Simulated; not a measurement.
# Preparing Li2CdCl4 (Imma) as a host crystal

Aim: the runs on the perfect crystal Li2CdCl4 (Imma) that a defect calculation needs first.

Method: plane-wave PAW DFT, PBEsol; relaxation of the host's cell and atoms; PAW set soft_1, in the first sound run; inputs show where later runs differ.

### Step 1. The starting structure

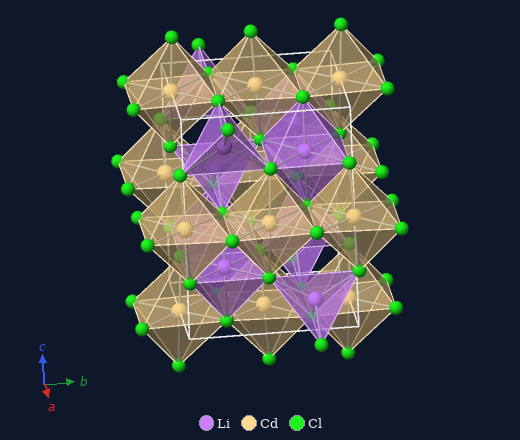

Start, viewed slightly off an axis; lithium purple, cadmium orange, chlorine green. This picture shows the conventional cell, with its axes. Some periodic images of atoms are drawn too.

### Step 2. Host cell relaxation

Lattice and positions are set free, within the symmetry that the program keeps.

Input file cell/input.yaml:

```yaml
crystal:
  lattice:
    - [-3.7282794, 3.8319047, 5.2529342]
    - [3.7282794, -3.8319047, 5.2529342]
    - [3.7282794, 3.8319047, -5.2529342]
  atoms:
    - { symbol: Li, position: [0.88775131, 0.13775131, 0.75] }
    - { symbol: Li, position: [0.5, 0.0, 0.0] }
    - { symbol: Li, position: [0.5, 0.5, 0.5] }
    - { symbol: Li, position: [0.11224869, 0.86224869, 0.25] }
    - { symbol: Cd, position: [0.5, 0.5, 0.0] }
    - { symbol: Cd, position: [0.0, 0.5, 0.5] }
    - { symbol: Cl, position: [0.27034864, 0.25350381, 0.01684483] }
    - { symbol: Cl, position: [0.74505047, 0.24784777, 0.0027973] }
    - { symbol: Cl, position: [0.73665898, 0.25350381, 0.48315517] }
    - { symbol: Cl, position: [0.74505047, 0.74225317, 0.4972027] }
    - { symbol: Cl, position: [0.25494953, 0.25774683, 0.5027973] }
    - { symbol: Cl, position: [0.26334102, 0.74649619, 0.51684483] }
    - { symbol: Cl, position: [0.25494953, 0.75215223, 0.9972027] }
    - { symbol: Cl, position: [0.72965136, 0.74649619, 0.98315517] }
basis:
  ecutwfc: 420
  xc_grid: 2
hamiltonian:
  xc: pbesol
  pseudopotentials: { kind: paw, paw: { folder: soft_1 }, xc_functional: pbe }
kpoints:
  mp_grid: { grid: [5, 5, 5] }
scf:
  occupations: { method: fixed }
  max_iter: 100
relax:
  f_tol: 0.005
  max_steps: 60
  cell: {}
output:
  forces: true
  stress: true
checkpoint:
  write: "../cell.run"
  compress: false
  write_wavefunctions: false
  write_every: 100000
```

On the command line:

```sh
> dft run input.yaml --threads 4 --pin off --max-ram 15073MiB --backend cpu --events-out ev --progress --plain --runs-dir out
```

Numbers of over 12 decimals in the logs are rounded to 6 here.

Log:

```text
[... repeated set-up lines and file paths are left out, and long positions are rounded to six places ...]
Engine: dft, aarch64-unknown-linux-gnu
Pseudopotentials: kind: paw
Pseudopotential: Li, paw, valence charge 3, recommended cutoff 420 eV (normal), soft_1/Li.paw
Pseudopotential: Cd, paw, valence charge 20, recommended cutoff 420 eV (normal), soft_1/Cd.paw
Pseudopotential: Cl, paw, valence charge 7, recommended cutoff 420 eV (normal), soft_1/Cl.paw
Functional definition: PBEsol
  exchange = pbesol_x
  correlation = pbesol_c
Crystal: 14 atoms, lattice volume = 300.182 Å³
Basis set: ecut = 420 eV, 5897 PW (Γ), exchange–correlation on 108×108×108 points (8 copies of the dense FFT grid, shifted against one another)
Bands: 68, of which v1, the nominal top of the filled ones, is band 54 counted from 1 (53 counted from 0)
Symmetry: 8 space group operations
Space group: Imma (ITA 74), of the structure as read, at distance tolerance 6.7e-5 Å
k-points: 27 of 125
Non-local potential: Li, projectors of the file, l = 0: 3, l = 1: 2, l = 2: 1
Non-local potential: Cd, projectors of the file, l = 0: 3, l = 1: 2, l = 2: 2, l = 3: 1
Non-local potential: Cl, projectors of the file, l = 0: 2, l = 1: 2, l = 2: 1
PAW form: soft (Blöchl's): semilocal exchange-correlation on the pseudo side does not see the compensation charge
PAW frozen core: Cd, regenerated for the run's functional, and the local potential with it (the file was generated under x = pbe(κ = 0.804, μ = 0.219515), c = pbe(β = 0.066725))
PAW frozen core: Cl, regenerated for the run's functional, and the local potential with it (the file was generated under x = pbe(κ = 0.804, μ = 0.219515), c = pbe(β = 0.066725))
PAW one-centre angular grid: Li, 110 points (default); XC on 64 Gauss nodes
PAW one-centre angular grid: Cd, 590 points (default); XC on 64 Gauss nodes
PAW one-centre angular grid: Cl, 110 points (default); XC on 64 Gauss nodes
Initial density: superposition of atomic densities (chi_scale 0.1, normalization cell, long waves kept (reshape's long-wave potential 0.21 eV rms))
Initial wavefunctions: pseudopotential atomic-orbital guess
Functional: x = pbesol(κ = 0.804, μ = 0.123457), c = pbesol(β = 0.046)
SCF iter   1: F=—  HF=-25696.089715 eV  |F-HF|=—  |Δ(HF+E_count)|=         —  Δρ=7.67e-2  dr2=2.29e1  ethr=3.10e-3  ⟨swp⟩=4.2  Hψ=6308  notcnv=0  defer=323
preconditioner: auto → Resta (q_TF=auto, 2.301 Å⁻¹)  ε∞=3.1  [insulator: Δε(μ)=2.529 eV  Ē_g=13.501 eV  n_scr=58 (ndim 8)  ℏωp=19.6 eV  f_vac=0.008  ε∞_Penn≈3.1]
SCF iter   2: F=—  HF=-25688.172807 eV  |F-HF|=—  |Δ(HF+E_count)|=    7.92e0  Δρ=1.64e-2  dr2=1.18e0  ethr=3.10e-3  ⟨swp⟩=4.9  Hψ=4035  notcnv=0  defer=310
SCF iter   3: F=—  HF=-25687.846333 eV  |F-HF|=—  |Δ(HF+E_count)|=   3.26e-1  Δρ=7.35e-3  dr2=1.83e-1  ethr=1.09e-3  ⟨swp⟩=3.0  Hψ=2952  notcnv=0  defer=216
automatic band count: iteration 3 solves 64 bands in place of 68: the levels show a gap, and the empty bands left out lie too high to hold charge; the band table lists the bands solved (type scf.n_extra_bands for more)
SCF iter   4: F=—  HF=-25687.820246 eV  |F-HF|=—  |Δ(HF+E_count)|=   2.61e-2  Δρ=1.52e-3  dr2=1.24e-2  ethr=1.69e-4  ⟨swp⟩=3.0  Hψ=3456  notcnv=0  defer=216
SCF iter   5: F=—  HF=-25687.823160 eV  |F-HF|=—  |Δ(HF+E_count)|=   2.91e-3  Δρ=5.00e-4  dr2=1.28e-3  ethr=1.15e-5  ⟨swp⟩=3.0  Hψ=2399  notcnv=0  defer=216
SCF iter   6: F=—  HF=-25687.824767 eV  |F-HF|=—  |Δ(HF+E_count)|=   1.61e-3  Δρ=1.37e-4  dr2=8.13e-5  ethr=1.19e-6  ⟨swp⟩=2.9  Hψ=3104  notcnv=0  defer=216
SCF iter   7: F=—  HF=-25687.824749 eV  |F-HF|=—  |Δ(HF+E_count)|=   1.89e-5  Δρ=4.33e-5  dr2=7.49e-6  ethr=7.53e-8  ⟨swp⟩=2.0  Hψ=2833  notcnv=0  defer=216
SCF iter   8: F=—  HF=-25687.824754 eV  |F-HF|=—  |Δ(HF+E_count)|=   4.97e-6  Δρ=1.26e-5  dr2=8.94e-7  ethr=6.94e-9  ⟨swp⟩=2.0  Hψ=2585  notcnv=0  defer=216
SCF iter   9: F=-25687.824754 eV  HF=-25687.824754 eV  |F-HF|=2.08e-8  |Δ(HF+E_count)|=   9.80e-7  Δρ=3.61e-6  dr2=6.29e-8  ethr=9.26e-11  ⟨swp⟩=3.6  Hψ=7566  notcnv=0
SCF 1 converged in 9 iterations: F = -25687.824754 eV  dr2 = 6.29e-8
  greatest PAW one-centre occupation: 1.000 electrons in one spin orbital (limit 2), on the Cd atom at site 4 (counted from 0), in its partial waves of l = 0
relax step   1: F+E_penalty+E_count = -25687.82475447 eV  Δ(F+E_penalty+E_count) = +0.000e0 eV  max|allowed force component| = 1.524e-1 eV/Å  Δτ_max = 0.0000 Å  P = -0.881 GPa  Ω = 300.182 Å³  (9 SCF iters, dr2 threshold 1.00e-7 eV, accepted)
[... the SCF cycles and remarks between the steps are left out from here to the last step ...]
relax step   2: F+E_penalty+E_count = -25687.84426408 eV  Δ(F+E_penalty+E_count) = -1.951e-2 eV  max|allowed force component| = 9.993e-2 eV/Å  Δτ_max = 0.0263 Å  P = +0.266 GPa  Ω = 294.325 Å³  energy of the carried Pulay correction = +3.786e-4 eV  (5 SCF iters, dr2 threshold 1.40e-6 eV, accepted)
relax step   3: F+E_penalty+E_count = -25687.84917305 eV  Δ(F+E_penalty+E_count) = -4.909e-3 eV  max|allowed force component| = 1.573e-2 eV/Å  Δτ_max = 0.0142 Å  P = -0.015 GPa  Ω = 294.821 Å³  energy of the carried Pulay correction = +3.461e-4 eV  (4 SCF iters, dr2 threshold 6.24e-7 eV, accepted)
relax step   4: F+E_penalty+E_count = -25687.84946084 eV  Δ(F+E_penalty+E_count) = -2.878e-4 eV  max|allowed force component| = 7.695e-3 eV/Å  Δτ_max = 0.0074 Å  P = -0.010 GPa  Ω = 294.675 Å³  energy of the carried Pulay correction = +3.556e-4 eV  (5 SCF iters, dr2 threshold 1.55e-8 eV, accepted)
relax step   5: F+E_penalty+E_count = -25687.84956661 eV  Δ(F+E_penalty+E_count) = -1.058e-4 eV  max|allowed force component| = 3.406e-3 eV/Å  Δτ_max = 0.0069 Å  P = +0.006 GPa  Ω = 294.505 Å³  energy of the carried Pulay correction = +3.668e-4 eV  (6 SCF iters, dr2 threshold 3.70e-9 eV, accepted)
Basis set: ecut = 420 eV, 5769 PW (Γ), exchange–correlation on 100×100×100 points (8 copies of the dense FFT grid, shifted against one another)
Initial wavefunctions: pseudopotential atomic-orbital guess (no wavefunctions were taken with the density)
iter 1 solved again at ethr=1.33e-6 eV; its pass at ethr=3.10e-3 eV (dr2=1.44e-3 eV) is discarded
SCF iter   1: F=—  HF=-25687.849299 eV  |F-HF|=—  |Δ(HF+E_count)|=         —  Δρ=1.74e-5  dr2=1.66e-7  ethr=1.33e-6  ⟨swp⟩=3.0  Hψ=10390  notcnv=0  defer=324
eigensolver tolerance schedule: the retry pair's looser diagonalisation over-reported the residual by 8663.42 of it (diagonalisation noise at an unbounded share of the residual, at the tolerance the schedule requests for it); [...]
SCF iter   2: F=—  HF=-25687.849197 eV  |F-HF|=—  |Δ(HF+E_count)|=   1.01e-4  Δρ=8.41e-6  dr2=4.99e-8  ethr=1.54e-10  ⟨swp⟩=3.9  Hψ=4405  notcnv=0  defer=324
SCF iter   3: F=—  HF=-25687.849197 eV  |F-HF|=—  |Δ(HF+E_count)|=   4.10e-8  Δρ=3.15e-6  dr2=6.19e-9  ethr=4.62e-11  ⟨swp⟩=2.1  Hψ=2337  notcnv=0  defer=324
SCF iter   4: F=—  HF=-25687.849197 eV  |F-HF|=—  |Δ(HF+E_count)|=   7.60e-9  Δρ=4.14e-7  dr2=2.51e-10  ethr=5.73e-12  ⟨swp⟩=2.7  Hψ=3101  notcnv=0  defer=324
SCF iter   5: F=-25687.849197 eV  HF=-25687.849197 eV  |F-HF|=7.28e-12  |Δ(HF+E_count)|=  1.82e-11  Δρ=1.06e-7  dr2=3.53e-11  ethr=1.00e-12  ⟨swp⟩=5.0  Hψ=6001  notcnv=0
SCF 6 converged in 5 iterations: F = -25687.849197 eV  dr2 = 3.53e-11
relax step   6: F+E_penalty+E_count = -25687.84919737 eV  Δ(F+E_penalty+E_count) = +3.692e-4 eV  max|allowed force component| = 3.375e-3 eV/Å  Δτ_max = 0.0000 Å  P = +0.006 GPa  Ω = 294.505 Å³  stress off target by 3.19e-2 GPa  SCF on the basis re-selected at this cell (its energy is not comparable with the rows above)  (5 SCF iters)
basis re-selected at this cell: Δ(F+E_penalty+E_count) = +3.692e-4 eV, ΔP = +0.000 GPa vs the last step (what re-selecting the basis moved, of the pressure what is left beyond the Pulay correction that the steps carried, after the strain that the cell walked [...]
SCF converged after 5 iterations
Free energy (F): -25687.849197 eV
Harris-Foulkes:  -25687.849197 eV  (|F-HF|=7.28e-12)
Internal energy: -25687.849197 eV  (E = F + TS)
E sigma→0 (E₀):  -25687.849197 eV
Fermi energy:    2.597891 eV
--- Per-component energies (eV) ---
  E_band       = -1606.848294
  E_kinetic    = 2167.840285
  E_local      = -12179.629046  (includes V_loc(G=0)·N_el)
  E_nonlocal   = 425.541798
  E_hartree    = 5277.724591
  E_xc         = -1197.444927
  E_vxc        = -1365.599451  (∫ρ·V_xc dr)
  E_paw        = -13286.758551  (= ΣΔE_a)
  E_vpaw       = -1210.453417  (= ΣTr[D̂ρ^β])
  E_aug_tail   = 0.002507  (compensation charges beyond the density's cutoff)
  E_ewald      = -6896.437232
  E_core_change = 1.311379  (= ΣΔE_core)
  E_smearing   = -0.000000  (= −TS)
  E_closure    = -0.000000  (closes the sum)
  Σ components = -25687.849197   (vs F -25687.849197, Δ=0.00e0)
--- Forces (eV/Å), atoms counted from 1 ---
  atom   1  Li    -0.00000000    -0.00000000    -0.00032654
  atom   2  Li    -0.00000000     0.00000000    -0.00000000
  atom   3  Li    -0.00000000     0.00000000    -0.00000000
  atom   4  Li     0.00000000     0.00000000     0.00032654
  atom   5  Cd     0.00000000     0.00000000     0.00000000
  atom   6  Cd     0.00000000    -0.00000000    -0.00000000
  atom   7  Cl    -0.00000000    -0.00052613    -0.00270037
  atom   8  Cl     0.00337532     0.00000000     0.00031955
  atom   9  Cl    -0.00000000     0.00052613    -0.00270037
  atom  10  Cl    -0.00337532    -0.00000000     0.00031955
  atom  11  Cl     0.00337532     0.00000000    -0.00031955
  atom  12  Cl     0.00000000    -0.00052613     0.00270037
  atom  13  Cl    -0.00337532     0.00000000    -0.00031955
  atom  14  Cl     0.00000000     0.00052613     0.00270037
  max |Σ_I F_I| component: 2.60e-18 eV/Å
--- Stress (GPa, compression-positive) ---
       -0.004027       0.000000       0.000000
        0.000000      -0.010419      -0.000000
        0.000000      -0.000000       0.031913
  P = ⅓ Tr σ = 0.0058 GPa (0.058 kbar)
--- Relaxed structure (5 steps of the walk, 5 accepted, 1 SCFs on fresh bases) ---
  F+E_penalty+E_count = -25687.84919737 eV   max|allowed force component| = 3.375e-3 eV/Å   (the final SCF, on the basis selected at the relaxed cell)
  cell:  # Å, volume = 294.5048 Å³
    - [-3.690536, 3.810798, 5.235125]
    - [3.690536, -3.810798, 5.235125]
    - [3.690536, 3.810798, -5.235125]
  atoms:
    - { symbol: Li, position: [0.892113, 0.142113, 0.750000] }
    - { symbol: Li, position: [0.5, 0.0, 5.551115123125783e-17] }
    - { symbol: Li, position: [0.5, 0.5, 0.5] }
    - { symbol: Li, position: [0.107887, 0.857887, 0.250000] }
    - { symbol: Cd, position: [0.5, 0.5, 0] }
    - { symbol: Cd, position: [0, 0.5, 0.5] }
    - { symbol: Cl, position: [0.273980, 0.255168, 0.018812] }
    - { symbol: Cl, position: [0.746219, 0.249327, 0.003108] }
    - { symbol: Cl, position: [0.736356, 0.255168, 0.481188] }
    - { symbol: Cl, position: [0.746219, 0.743111, 0.496892] }
    - { symbol: Cl, position: [0.253781, 0.256889, 0.503108] }
    - { symbol: Cl, position: [0.263644, 0.744832, 0.518812] }
    - { symbol: Cl, position: [0.253781, 0.750673, 0.996892] }
    - { symbol: Cl, position: [0.726020, 0.744832, 0.981188] }
```

Run time: 33 s. Hardware: 4 threads of Arm Neoverse V2, shared host; peak memory 1 GiB; 2.1 min of CPU time.

Step by step:

```
step  energy less that of the first step (eV)  largest force component (eV/Å)  pressure (GPa)  volume (Å³)
   1                                   0.0000                          0.1524           -0.88       300.18
   2                                  -0.0195                          0.0999            0.27       294.33
   3                                  -0.0244                          0.0157           -0.02       294.82
   4                                  -0.0247                          0.0077           -0.01       294.67
   5                                  -0.0248                          0.0034            0.01       294.50
  6*                                  -0.0244                          0.0034            0.01       294.50
```

Relaxation steps marked * repeat the geometry before them on a plane-wave basis chosen anew for their cell, so energy and pressure can jump there.

The run keeps the 8 symmetry operations that it works with, so distortions that break them were not tested.

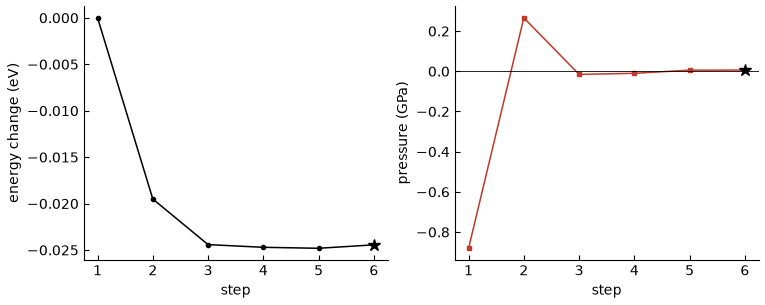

Energy and pressure along the relaxation. Stars mark steps on a basis chosen anew.

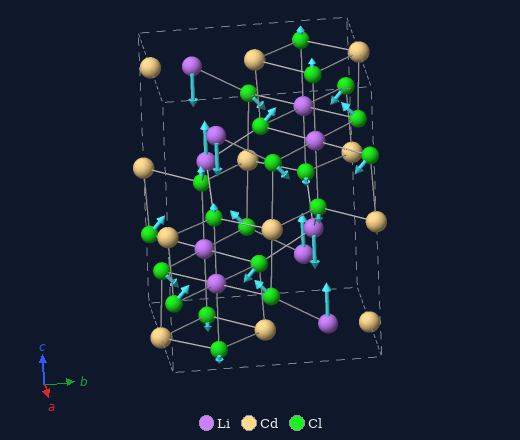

Displacements in the relaxation, exaggerated, measured against the changing cell; the longest in the cell stands for 0.05 Å. Bonds to atoms that aren't drawn are left out. Some periodic images of atoms are drawn too.

```
conventional cell, symmetrised  before   after  change
                         a (Å)   7.457   7.381  -1.0 %
                         b (Å)   7.664   7.622  -0.6 %
                         c (Å)  10.506  10.470  -0.3 %
              volume (Å³/atom)   21.44   21.04  -1.9 %
```

The atoms that moved most (Å, as changes of fractional coordinates times the final cell):

```
atom      dx      dy      dz  length
 Li1   0.000   0.000   0.046   0.046
 Li4   0.000   0.000  -0.046   0.046
 Cl7   0.000   0.015   0.017   0.023
 Cl9   0.000  -0.015   0.017   0.023
Cl12   0.000   0.015  -0.017   0.023
Cl14   0.000  -0.015  -0.017   0.023
 Cl8   0.002   0.000   0.012   0.012
Cl13  -0.002   0.000  -0.012   0.012
```

This step gave:

* pressure: 0.005822 GPa

The relaxation ends with a largest force component of 0.0034 eV/Å and a pressure of 0.01 GPa.

[end of part 1 of 3]

[Logs are printed without paths, hosts, clocks, repeated set-up lines and the standing remarks that a program may print on its own settings, such as how far it seeks lower states.]

[Hosts, paths, dates, database ids (printed as entryN), source tags and the programs' standing remarks are cut or masked in the printed files.]

[Runs of the host that timed out are not shown.]

[For some hosts the program warned that the k-mesh of the response run may be too coarse for force constants and the static dielectric constant; such warnings are not always shown.]
